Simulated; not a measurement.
# Band structure of GaSb, by element

GaSb (space group F4̄3m, No. 216), a = 6.118 Å. An r²SCAN calculation by the program (a plane-wave cutoff of 500 eV and 12 × 12 × 12 k-points). The size of the dots shows how much of each state lies on each element, as shares of the weight projected on atoms.

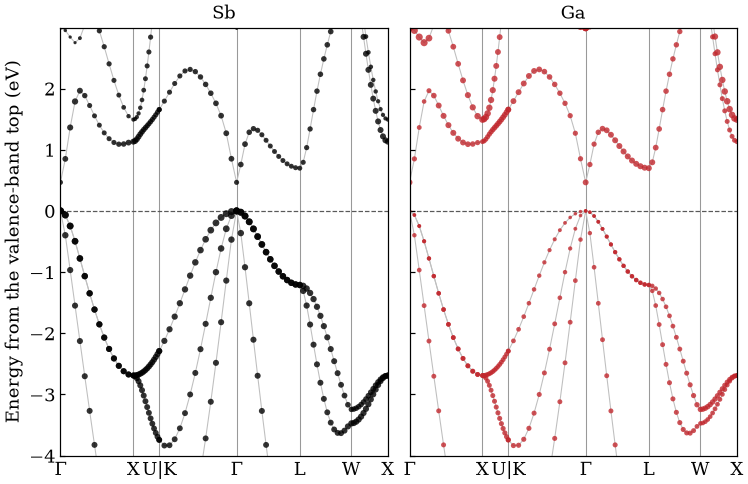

At the valence-band top, at Γ, 81 % of the weight lies on Sb and 19 % on Ga. At the conduction-band bottom, at Γ, 58 % of the weight lies on Ga and 42 % on Sb. Both band edges lie at Γ on this path. The gap is 0.47 eV and direct on this path, to within 0.01 eV. Spin–orbit coupling is left out; with Sb in the crystal it would split and shift some of these bands, gaps included.

Run time: 11 s on 2 threads of AMD EPYC 9R45 (Zen 5), shared host (SCF, bands and DOS, r2SCAN, GaSb, 2 atoms, k-mesh 12×12×12, cutoff 500 eV, dense mesh 18×18×18).
